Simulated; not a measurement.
# Atoms in Tl₄S₃

Tl₄S₃ (space group P2₁/c, No. 14), with a = 7.979 Å, b = 13.082 Å, c = 8.036 Å and β = 103.5°. Cell and atoms were relaxed with r²SCAN.

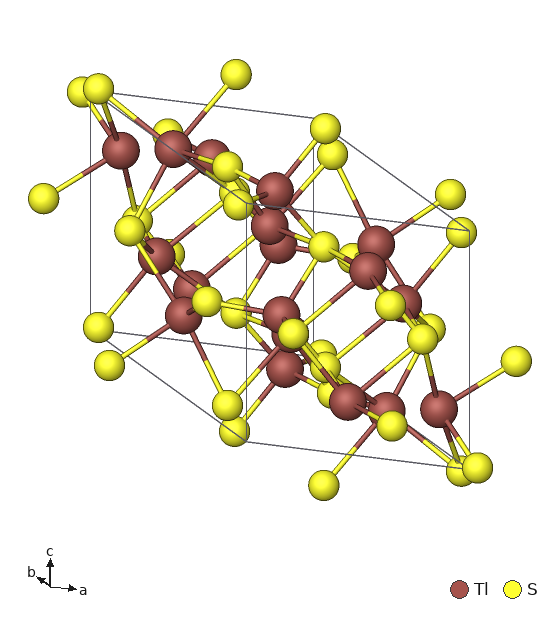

Thin lines mark the conventional cell. Atoms beyond the cell are drawn where they complete the neighbours of those inside.

Of the 16 Tl atoms in the cell, 4 have four S neighbours, 2.51–2.60 Å away, at the corners of a distorted tetrahedron. 4 have five S neighbours, one at 3.01 Å and four at 3.15–3.24 Å. The other 8 have four S neighbours, 2.89–3.33 Å away. The bonds link all atoms into one three-dimensional net.

With 4 formula units in a cell of 815.5 Å³ the density is 7.44 g/cm³. The structure is taken as given: this run doesn't tell whether it is the form that the compound takes at room conditions.

Cost of the run (cell relaxation, r2SCAN, Tl4S3, 28 atoms, k-mesh 4×2×4, cutoff 500 eV): 7.8 min of wall time on 4 threads of Intel Xeon Platinum 8488C (Sapphire Rapids), shared host.
